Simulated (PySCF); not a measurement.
# MeHSiClSBu (C5H13ClSSi): NMR shifts at several levels of theory, part 1 of 2

Aim: compute the NMR shifts of MeHSiClSBu (C5H13ClSSi) (`CCCCS[Si@H](C)Cl`) at several levels, and see how far they spread and what each costs.

Programs: PySCF 2.14.0, with density-fitted response routines of our own. Each step states its level of theory. These are calculated values for one molecule in the gas phase, unless marked as measured. Atoms are numbered from 0 throughout.

**What was measured.**

From U. Herzog, Habilitationsschrift, TU Bergakademie Freiberg, 2002/2003, for a solution: 29Si shift of Si5 against TMS 13.8 ppm.

The results are compared with them further down.

## (1) The molecule as given

21 atoms, charge 0, multiplicity 1; geometry from: GFN2-xTB.

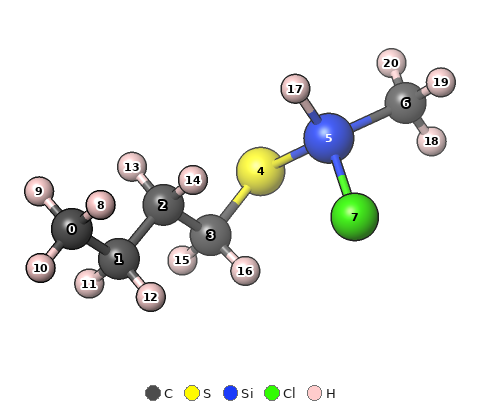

As it starts; carbon dark grey, sulfur yellow, silicon blue, chlorine green, hydrogen pink, atoms numbered.

## (2) Relaxing the molecule at PBE0-D3(BJ)/def2-SVP

Job settings and geometry (Å):

```
{"job": {"xc": "PBE0", "basis": "def2-SVP", "d3": "d3bj", "grid": 1, "kind": "geom"}, "charge": 0, "multiplicity": 1}
C     -3.433084     0.613347     0.308210
C     -2.434873    -0.537238     0.298561
C     -1.102755    -0.119151    -0.321347
C     -0.109146    -1.266385    -0.313986
S      1.458960    -0.843604    -1.154832
Si     2.353641     0.557130     0.210627
C      4.218651     0.510615    -0.089727
Cl     1.928136     0.025989     2.121050
H     -3.044416     1.450447     0.883988
H     -3.629269     0.955797    -0.705235
H     -4.374159     0.298259     0.752435
H     -2.849454    -1.375244    -0.266081
H     -2.262511    -0.878166     1.321677
H     -1.261872     0.212261    -1.349718
H     -0.689268     0.721806     0.241424
H     -0.499054    -2.121025    -0.866051
H      0.130739    -1.578731     0.701875
H      1.781495     1.883792    -0.002677
H      4.635890    -0.466836     0.138099
H      4.727218     1.244126     0.528279
H      4.446213     0.729752    -1.127637
```

Standard output:

```text
step   0  E = -1345.20073683  max force = 0.024191
step   1  E = -1345.20449543  max force = 0.008675
step   2  E = -1345.20497459  max force = 0.004979
step   3  E = -1345.20508685  max force = 0.001400
step   4  E = -1345.20510118  max force = 0.000254
optimisation converged
```

Wall time 1.8 min (1 thread, shared host).

Step by step:

```csv
step,energy from step 0 (eV),largest force component (eV/Å)
0,0.0000,1.2440
1,-0.1023,0.4461
2,-0.1153,0.2560
3,-0.1184,0.0720
4,-0.1188,0.0131
```

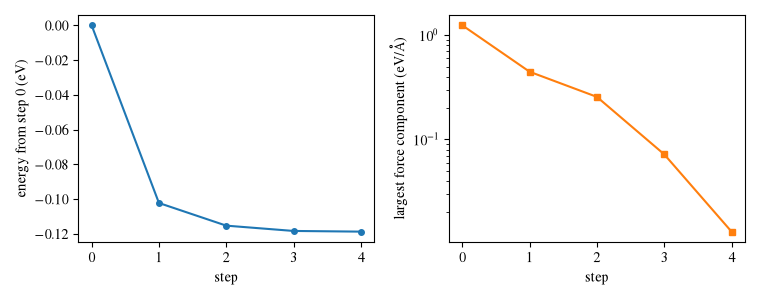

Energy and largest force along the relaxation.

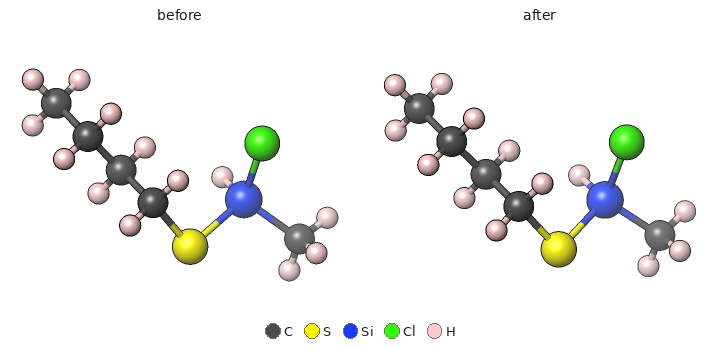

Before and after, at one scale.

Close pairs (by a distance rule), those that changed most:

```csv
bond,before (Å),after (Å),change (Å)
Si5–Cl7,2.028,2.086,+0.058
Si5–C6,1.890,1.860,-0.029
Si5–H17,1.460,1.490,+0.029
S4–Si5,2.151,2.131,-0.020
C6–H20,1.085,1.101,+0.016
C6–H19,1.086,1.100,+0.015
C0–H9,1.088,1.102,+0.014
C0–H8,1.088,1.102,+0.014
```

The final coordinates are the input of the step that follows.

```csv
at the end point,value
point group (found at 0.08 Å tolerance),C1
"rotational constants (GHz, main isotopes)","1.740, 0.588, 0.502"
dipole moment (D),0.82
```

## (3) NMR shieldings: BLYP/pcSseg-1

Job settings and geometry (Å):

```
{"job": {"kind": "nmr", "xc": "BLYP", "basis": "pcSseg-1", "pop": false}, "charge": 0, "multiplicity": 1}
C     -3.412249     0.492056     0.297689
C     -2.395689    -0.638212     0.295034
C     -1.049277    -0.225274    -0.286694
C     -0.036466    -1.354196    -0.261102
S      1.580741    -0.961285    -1.028450
Si     2.295940     0.593207     0.241753
C      4.124972     0.763806    -0.052226
Cl     1.929641     0.077754     2.229290
H     -3.053864     1.348214     0.891337
H     -3.605402     0.857606    -0.723546
H     -4.374249     0.170597     0.724233
H     -2.792648    -1.495598    -0.276735
H     -2.245645    -1.006314     1.325121
H     -1.174304     0.130400    -1.323565
H     -0.659231     0.632935     0.288275
H     -0.400006    -2.221196    -0.834106
H      0.152971    -1.694588     0.768437
H      1.583285     1.886008     0.042928
H      4.638941    -0.182002     0.172980
H      4.542210     1.556473     0.586968
H      4.318149     1.026297    -1.104303
```

Level: GIAO BLYP/pcSseg-1 NMR shielding, non-relativistic, gas phase.

Standard output:

```text
coarse grid: 18368 points
cycle   1  E = -1345.9167868835  dE =  3.412e-01  |g| = 7.387e-01  |ddm| = 4.070e+00
cycle   2  E = -1345.7042173844  dE =  2.126e-01  |g| = 1.146e+00  |ddm| = 1.864e+00
cycle   3  E = -1346.0626687211  dE = -3.585e-01  |g| = 9.601e-02  |ddm| = 1.253e+00
cycle   4  E = -1346.0649074127  dE = -2.239e-03  |g| = 4.845e-02  |ddm| = 2.008e-01
cycle   5  E = -1346.0654662580  dE = -5.588e-04  |g| = 1.539e-02  |ddm| = 6.695e-02
cycle   6  E = -1346.0655239516  dE = -5.769e-05  |g| = 4.109e-03  |ddm| = 1.783e-02
cycle   7  E = -1346.0655278707  dE = -3.919e-06  |g| = 1.042e-03  |ddm| = 5.295e-03
final grid: 161296 points
cycle   8  E = -1346.1335424609  dE = -4.259e-05  |g| = 1.193e-02  |ddm| = 3.423e-02
cycle   9  E = -1346.1334759281  dE =  6.653e-05  |g| = 1.977e-02  |ddm| = 2.781e-02
cycle  10  E = -1346.1335788219  dE = -1.029e-04  |g| = 1.416e-03  |ddm| = 1.891e-02
cycle  11  E = -1346.1335793161  dE = -4.942e-07  |g| = 4.909e-04  |ddm| = 2.521e-03
cycle  12  E = -1346.1335793755  dE = -5.944e-08  |g| = 1.026e-04  |ddm| = 5.544e-04
cycle  13  E = -1346.1335793779  dE = -2.367e-09  |g| = 3.640e-05  |ddm| = 1.413e-04
cycle  14  E = -1346.1335793782  dE = -3.215e-10  |g| = 9.586e-06  |ddm| = 5.155e-05
converged SCF energy = -1346.1335793782

GIAO shielding tensors (ppm)
atom      isotropic    diamagn.    paramagn.     s11        s22        s33       span
  0 C      157.973     243.251     -85.279    145.826    150.482    177.611     31.785
  1 C      145.715     246.687    -100.972    132.910    142.938    161.296     28.386
  2 C      133.996     251.637    -117.641    108.619    130.192    163.178     54.558
  3 C      138.564     251.621    -113.057    114.991    137.324    163.379     48.389
  4 S      535.271    1060.715    -525.444    452.436    489.030    664.346    211.910
  5 Si     296.331     881.134    -584.803    232.470    323.369    333.155    100.685
  6 C      172.754     251.841     -79.087    164.332    170.348    183.584     19.252
  7 Cl     903.618    1151.535    -247.918    799.853    918.992    992.008    192.155
  8 H       30.407      30.022       0.384     26.339     29.536     35.345      9.006
  9 H       30.415      28.724       1.691     26.647     28.675     35.922      9.275
 10 H       30.117      25.426       4.691     25.832     27.356     37.164     11.333
 11 H       30.155      30.379      -0.224     25.367     30.366     34.732      9.365
 12 H       30.123      31.911      -1.788     25.556     30.982     33.832      8.276
 13 H       30.042      34.631      -4.589     25.784     31.353     32.991      7.208
 14 H       29.781      36.726      -6.944     24.496     30.464     34.383      9.887
 15 H       29.033      32.447      -3.414     22.836     29.172     35.090     12.255
 16 H       28.474      34.152      -5.678     23.744     29.745     31.934      8.190
 17 H       25.343      31.738      -6.395     22.339     23.525     30.166      7.827
 18 H       30.748      28.168       2.580     26.900     29.233     36.112      9.213
 19 H       30.721      26.960       3.761     26.375     28.290     37.498     11.123
 20 H       30.947      28.823       2.124     26.251     28.919     37.669     11.418
```

Run time: 54 s. Hardware: 1 thread, shared host.

The references, computed at this level on geometries of the same kind, shield at (ppm): 1H TMS 31.36, 13C TMS 175.3, 29Si TMS 323.5, 33S CS2 482, 35Cl HCl 921. Their shielding less the atom's gives the shift. The references are single molecules in the gas phase. Atoms listed in one row are averaged.

```csv
atoms,environment,σ (ppm),δ (ppm),measured
C2,sp3 CH2,134.0,41.3,–
C3,sp3 CH2 bonded to S,138.6,36.8,–
C1,sp3 CH2,145.7,29.6,–
C0,methyl carbon,158.0,17.3,–
C6,methyl carbon bonded to Si,172.8,2.6,–
H17,"hydrogen on a silicon bonded to C, Cl, S",25.34,6.02,–
H16,hydrogen on an sp3 CH2 bonded to S,28.47,2.89,–
H15,hydrogen on an sp3 CH2 bonded to S,29.03,2.33,–
H14,hydrogen on an sp3 CH2,29.78,1.58,–
H13,hydrogen on an sp3 CH2,30.04,1.32,–
H12,hydrogen on an sp3 CH2,30.12,1.24,–
H11,hydrogen on an sp3 CH2,30.16,1.21,–
"H8, H9, H10",hydrogen on a methyl carbon,30.31,1.05,–
"H18, H19, H20",hydrogen on a methyl carbon bonded to Si,30.81,0.56,–
S4,"sulfur bonded to C, Si",535,-53,–
Si5,"silicon bonded to C, Cl, S, H",296.3,27.1,13.8
Cl7,chlorine bonded to Si,904,17,–
```

Measured data from: solution; U. Herzog, Habilitationsschrift, TU Bergakademie Freiberg, 2002/2003, against TMS.

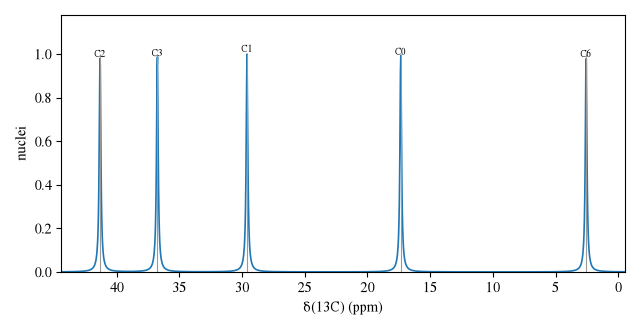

13C lines at the computed shifts, without couplings. Lines are broadened to a width of 0.16 ppm (Lorentzian).

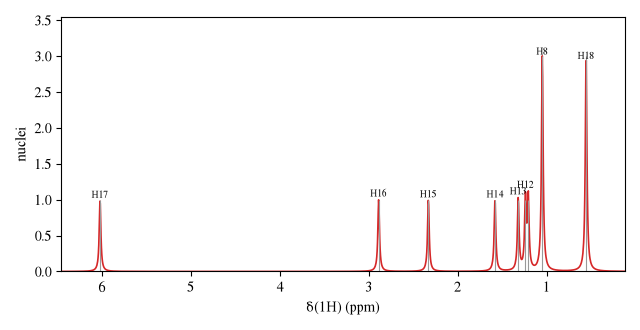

1H lines at the computed shifts, without couplings. Lines are broadened to a width of 0.02 ppm (Lorentzian).

## (4) NMR shieldings: LC-wPBE/pcSseg-1

Settings changed since step 3:

```diff
@@ -1,2 +1,2 @@
-{"job": {"kind": "nmr", "xc": "BLYP", "basis": "pcSseg-1", "pop": false}, "charge": 0, "multiplicity": 1}
+{"job": {"kind": "nmr", "xc": "LC-wPBE", "basis": "pcSseg-1", "pop": false}, "charge": 0, "multiplicity": 1}
 C     -3.412249     0.492056     0.297689
```

With the program's defaults for keys left out, this is: GIAO LC-wPBE/pcSseg-1 NMR shielding, non-relativistic, gas phase.

Standard output:

```text
coarse grid: 18368 points
cycle   1  E = -1345.6910008807  dE =  8.271e-01  |g| = 4.246e-01  |ddm| = 3.899e+00
cycle   2  E = -1345.7331430484  dE = -4.214e-02  |g| = 2.815e-01  |ddm| = 7.986e-01
cycle   3  E = -1345.7509771360  dE = -1.783e-02  |g| = 3.840e-02  |ddm| = 3.129e-01
cycle   4  E = -1345.7514826352  dE = -5.055e-04  |g| = 1.312e-02  |ddm| = 6.840e-02
cycle   5  E = -1345.7515350661  dE = -5.243e-05  |g| = 5.054e-03  |ddm| = 2.326e-02
cycle   6  E = -1345.7515434006  dE = -8.335e-06  |g| = 9.940e-04  |ddm| = 7.591e-03
final grid: 161296 points
cycle   7  E = -1345.8261070409  dE = -7.813e-05  |g| = 8.096e-03  |ddm| = 2.874e-02
cycle   8  E = -1345.8261117062  dE = -4.665e-06  |g| = 4.960e-03  |ddm| = 8.711e-03
cycle   9  E = -1345.8261162429  dE = -4.537e-06  |g| = 5.389e-04  |ddm| = 4.160e-03
cycle  10  E = -1345.8261163287  dE = -8.576e-08  |g| = 1.721e-04  |ddm| = 7.019e-04
cycle  11  E = -1345.8261163384  dE = -9.738e-09  |g| = 5.562e-05  |ddm| = 2.975e-04
cycle  12  E = -1345.8261163396  dE = -1.210e-09  |g| = 1.449e-05  |ddm| = 1.019e-04
cycle  13  E = -1345.8261163397  dE = -1.351e-10  |g| = 3.580e-06  |ddm| = 5.064e-05
converged SCF energy = -1345.8261163397

GIAO shielding tensors (ppm)
atom      isotropic    diamagn.    paramagn.     s11        s22        s33       span
  0 C      173.465     243.851     -70.386    162.703    167.734    189.958     27.256
  1 C      165.047     247.150     -82.103    153.253    162.518    179.370     26.117
  2 C      154.272     252.460     -98.188    131.394    150.054    181.367     49.973
  3 C      159.970     252.206     -92.236    139.427    159.803    180.682     41.255
  4 S      622.042    1060.318    -438.276    531.218    576.661    758.247    227.030
  5 Si     332.019     879.965    -547.946    277.388    354.198    364.471     87.083
  6 C      186.805     254.646     -67.841    179.211    186.362    194.842     15.631
  7 Cl     957.147    1151.132    -193.985    875.137    970.321   1025.982    150.845
  8 H       30.436      29.178       1.259     25.682     29.463     36.164     10.482
  9 H       30.432      28.332       2.100     25.987     28.559     36.751     10.764
 10 H       30.180      25.865       4.314     25.312     27.019     38.208     12.896
 11 H       30.279      30.812      -0.533     24.799     30.191     35.848     11.048
 12 H       30.277      31.700      -1.423     25.030     30.883     34.919      9.889
 13 H       30.134      34.529      -4.395     24.962     31.401     34.039      9.077
 14 H       30.062      36.135      -6.073     23.945     31.388     34.854     10.910
 15 H       29.200      32.708      -3.507     22.274     29.032     36.295     14.021
 16 H       28.876      33.897      -5.020     23.600     30.057     32.972      9.372
 17 H       25.843      31.167      -5.325     22.626     24.196     30.706      8.080
 18 H       30.646      27.887       2.759     26.128     28.933     36.877     10.749
 19 H       30.685      26.635       4.050     25.770     27.930     38.355     12.586
 20 H       30.928      28.625       2.303     25.723     28.572     38.489     12.765
```

It took 72 s on 1 thread, shared host.

This run: δ C2 34.3, C3 28.6, C1 23.5, C0 15.1, H17 5.48, H16 2.45 ppm.

## (5) NMR shieldings: PBE0/STO-3G

Settings changed since step 4:

```diff
@@ -1,2 +1,2 @@
-{"job": {"kind": "nmr", "xc": "LC-wPBE", "basis": "pcSseg-1", "pop": false}, "charge": 0, "multiplicity": 1}
+{"job": {"kind": "nmr", "xc": "PBE0", "basis": "STO-3G", "pop": true}, "charge": 0, "multiplicity": 1}
 C     -3.412249     0.492056     0.297689
```

With the program's defaults for keys left out, this is: GIAO PBE0/STO-3G NMR shielding, non-relativistic, gas phase.

Standard output:

```text
coarse grid: 18368 points
cycle   1  E = -1330.6222656672  dE = -1.556e-01  |g| = 3.926e-01  |ddm| = 5.382e+00
cycle   2  E = -1330.6474413877  dE = -2.518e-02  |g| = 3.367e-01  |ddm| = 1.421e+00
cycle   3  E = -1330.6922752292  dE = -4.483e-02  |g| = 2.470e-02  |ddm| = 6.642e-01
cycle   4  E = -1330.6924922624  dE = -2.170e-04  |g| = 1.065e-02  |ddm| = 6.270e-02
cycle   5  E = -1330.6925318983  dE = -3.964e-05  |g| = 1.720e-03  |ddm| = 1.876e-02
cycle   6  E = -1330.6925330056  dE = -1.107e-06  |g| = 4.357e-04  |ddm| = 3.746e-03
final grid: 161296 points
cycle   7  E = -1330.6397030034  dE = -6.919e-06  |g| = 5.147e-03  |ddm| = 1.664e-02
cycle   8  E = -1330.6397041657  dE = -1.162e-06  |g| = 4.797e-03  |ddm| = 1.422e-02
cycle   9  E = -1330.6397117271  dE = -7.561e-06  |g| = 2.849e-04  |ddm| = 7.030e-03
cycle  10  E = -1330.6397117536  dE = -2.642e-08  |g| = 2.222e-05  |ddm| = 4.285e-04
cycle  11  E = -1330.6397117537  dE = -1.314e-10  |g| = 1.086e-05  |ddm| = 4.599e-05
converged SCF energy = -1330.6397117537

GIAO shielding tensors (ppm)
atom      isotropic    diamagn.    paramagn.     s11        s22        s33       span
  0 C      214.472     241.467     -26.995    206.487    207.779    229.150     22.663
  1 C      208.273     243.724     -35.451    196.816    205.934    222.069     25.252
  2 C      205.243     249.996     -44.752    191.447    200.670    223.613     32.166
  3 C      202.189     248.543     -46.354    182.167    203.121    221.279     39.113
  4 S      810.564    1046.629    -236.065    715.068    754.129    962.495    247.427
  5 Si     491.077     872.280    -381.203    410.494    516.347    546.389    135.896
  6 C      234.666     244.422      -9.757    229.962    235.272    238.762      8.800
  7 Cl    1190.584    1133.126      57.458   1081.076   1238.219   1252.456    171.380
  8 H       31.938      30.587       1.351     26.288     30.681     38.844     12.556
  9 H       31.958      29.416       2.542     26.634     29.758     39.481     12.847
 10 H       31.755      26.877       4.879     26.364     27.930     40.972     14.608
 11 H       31.903      30.769       1.134     25.285     31.071     39.354     14.069
 12 H       31.839      32.188      -0.349     25.517     31.746     38.255     12.738
 13 H       31.840      35.433      -3.593     25.121     32.446     37.952     12.831
 14 H       32.021      38.418      -6.397     24.170     33.544     38.348     14.178
 15 H       31.561      32.259      -0.698     24.179     30.746     39.758     15.579
 16 H       31.516      34.215      -2.699     25.970     31.777     36.802     10.831
 17 H       29.563      35.005      -5.443     25.586     27.468     35.633     10.047
 18 H       31.990      28.214       3.776     26.099     29.833     40.039     13.940
 19 H       32.083      27.509       4.574     25.772     29.100     41.376     15.604
 20 H       32.299      28.668       3.631     25.976     29.392     41.529     15.553
```

Wall time 8.7 s (1 thread, shared host).

In short: δ C3 32.5, C2 29.4, C1 26.4, C0 20.2, H17 3.04, H16 1.09 ppm.

## (6) Nuclear shieldings: PBE0/6-31G

Settings changed since step 5:

```diff
@@ -1,2 +1,2 @@
-{"job": {"kind": "nmr", "xc": "PBE0", "basis": "STO-3G", "pop": true}, "charge": 0, "multiplicity": 1}
+{"job": {"kind": "nmr", "xc": "PBE0", "basis": "6-31G", "pop": true}, "charge": 0, "multiplicity": 1}
 C     -3.412249     0.492056     0.297689
```

Level: GIAO PBE0/6-31G NMR shielding, non-relativistic, gas phase.

Standard output:

```text
coarse grid: 18368 points
cycle   1  E = -1345.5055967838  dE =  6.312e-01  |g| = 4.908e-01  |ddm| = 4.015e+00
cycle   2  E = -1345.5011653370  dE =  4.431e-03  |g| = 5.169e-01  |ddm| = 1.438e+00
cycle   3  E = -1345.5831218851  dE = -8.196e-02  |g| = 1.626e-02  |ddm| = 7.261e-01
cycle   4  E = -1345.5831824616  dE = -6.058e-05  |g| = 1.028e-02  |ddm| = 4.709e-02
cycle   5  E = -1345.5832130665  dE = -3.060e-05  |g| = 1.996e-03  |ddm| = 1.658e-02
cycle   6  E = -1345.5832144175  dE = -1.351e-06  |g| = 3.343e-04  |ddm| = 4.532e-03
final grid: 161296 points
cycle   7  E = -1345.4941766683  dE = -1.922e-05  |g| = 9.354e-03  |ddm| = 2.758e-02
cycle   8  E = -1345.4941649099  dE =  1.176e-05  |g| = 1.135e-02  |ddm| = 2.361e-02
cycle   9  E = -1345.4942012667  dE = -3.636e-05  |g| = 4.858e-04  |ddm| = 1.402e-02
cycle  10  E = -1345.4942013373  dE = -7.057e-08  |g| = 1.320e-04  |ddm| = 9.294e-04
cycle  11  E = -1345.4942013418  dE = -4.571e-09  |g| = 2.898e-05  |ddm| = 1.555e-04
cycle  12  E = -1345.4942013421  dE = -2.342e-10  |g| = 1.051e-05  |ddm| = 5.689e-05
converged SCF energy = -1345.4942013421

GIAO shielding tensors (ppm)
atom      isotropic    diamagn.    paramagn.     s11        s22        s33       span
  0 C      183.455     244.152     -60.697    172.538    177.829    199.999     27.461
  1 C      175.366     242.248     -66.882    162.518    172.964    190.617     28.099
  2 C      164.025     246.254     -82.229    139.819    159.674    192.582     52.763
  3 C      167.705     251.288     -83.583    142.549    167.599    192.965     50.416
  4 S      659.211    1057.550    -398.340    607.350    609.210    761.072    153.722
  5 Si     386.419     879.811    -493.392    314.729    410.950    433.578    118.848
  6 C      197.386     254.353     -56.968    187.965    196.364    207.828     19.863
  7 Cl     993.385    1149.467    -156.083    924.924   1022.382   1032.847    107.924
  8 H       31.569      28.483       3.086     26.935     30.773     37.000     10.066
  9 H       31.567      28.811       2.756     27.347     29.763     37.590     10.243
 10 H       31.383      28.685       2.698     26.537     28.458     39.154     12.617
 11 H       31.207      31.083       0.124     25.622     31.283     36.715     11.093
 12 H       31.170      30.359       0.812     25.888     31.978     35.645      9.757
 13 H       31.032      32.177      -1.145     25.922     32.370     34.803      8.881
 14 H       31.066      31.862      -0.796     24.514     32.226     36.458     11.944
 15 H       30.099      32.272      -2.173     23.119     29.874     37.304     14.184
 16 H       29.772      31.939      -2.167     24.215     31.037     34.063      9.848
 17 H       27.096      30.209      -3.113     23.727     24.864     32.695      8.968
 18 H       31.950      29.250       2.700     26.833     30.190     38.826     11.993
 19 H       32.024      28.740       3.284     26.533     29.347     40.190     13.657
 20 H       32.216      29.174       3.043     26.507     29.724     40.419     13.911
```

Run time: 22 s. Hardware: 1 thread, shared host.

In short: δ C2 35.5, C3 31.8, C1 24.2, C0 16.1, H17 5.52, H16 2.84 ppm.

(Continued in part 2 of 2.)
